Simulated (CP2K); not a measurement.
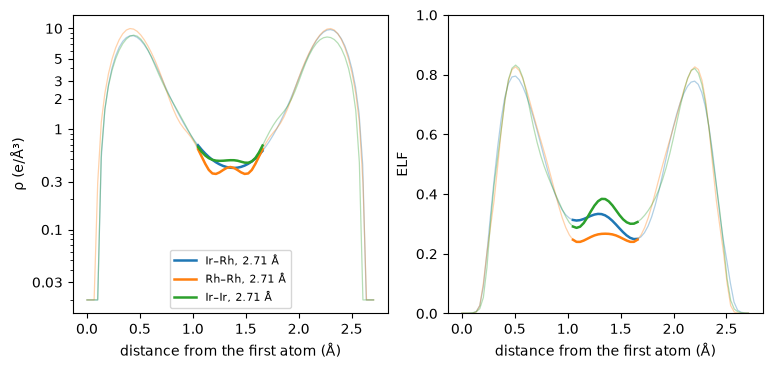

Ir₃Rh₂ (slab). Valence pseudo-density and ELF along straight lines between neighbouring atoms. Thin, pale parts lie inside the atomic spheres.

The calculation used Kohn-Sham DFT of a periodic cell, PBE, GTH-PBE with UZH-TZVP basis in CP2K.

In a pseudopotential calculation such maps are meaningful between the atoms, not at the nuclei.

> What can be read from the curves?

Ir–Rh (2.71 Å): ρ is about 0.41 e/Å³ halfway; the ELF is about 0.35 at the midpoint.
Rh–Rh (2.71 Å): ρ at the midpoint is about 0.42 e/Å³; the ELF is about 0.25 at the midpoint: no shared electron pair shows on this line.
Ir–Ir (2.71 Å): the density is about 0.49 e/Å³ at the midpoint; the ELF is about 0.40 at the midpoint.

Cost: the CP2K run behind this took 2.2 min of wall time on 2 MPI ranks of Arm Neoverse V2. The command was `OMP_NUM_THREADS=1 mpirun -n 2 cp2k.psmp -i ir3rh2_workfunction.inp -o ir3rh2_workfunction.out`. The host was shared with other jobs.
